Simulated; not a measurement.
# Density of states of SnI₂O₆F₂

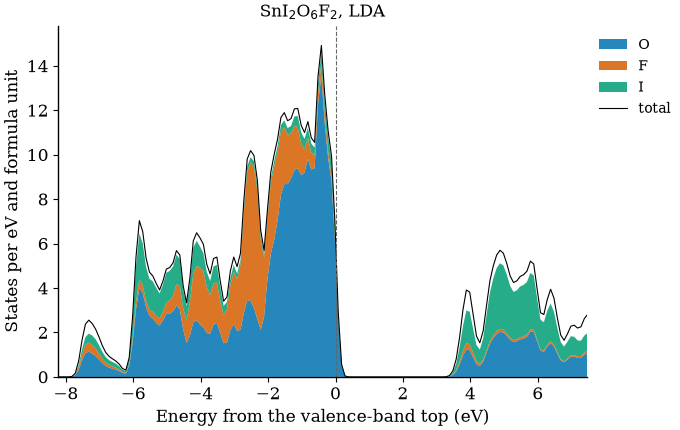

SnI₂O₆F₂, monoclinic, space group P2₁ (No. 4), with a = 5.436 Å, b = 9.910 Å, c = 6.281 Å and β = 105.4°. Computed with LDA (a plane-wave cutoff of 420 eV and 4 × 2 × 4 k-points); the density of states was taken on 8 × 4 × 6 k-points. The curves are smoothed (Gaussian, σ = 0.1 eV). Zero is the top of the valence band.

At the top of the valence band, within 1 eV of its edge, the states are mainly O 2p (88 %). Above the gap of 3.5 eV, the first 1.5 eV of empty states are a mix of I 5p (44 %) and O 2p (25 %). The highest peak of filled states in the plot, at about −0.4 eV, is nearly all O 2p (90 %).

LDA as a rule gives too small a gap. The run has no spin–orbit coupling, which matters for I.

Measured cost: 4.6 min on 4 threads of Arm Neoverse V2, shared host (SCF, bands and DOS, LDA, SnI2O6F2, 22 atoms, k-mesh 4×2×4, cutoff 420 eV, dense mesh 8×4×6).
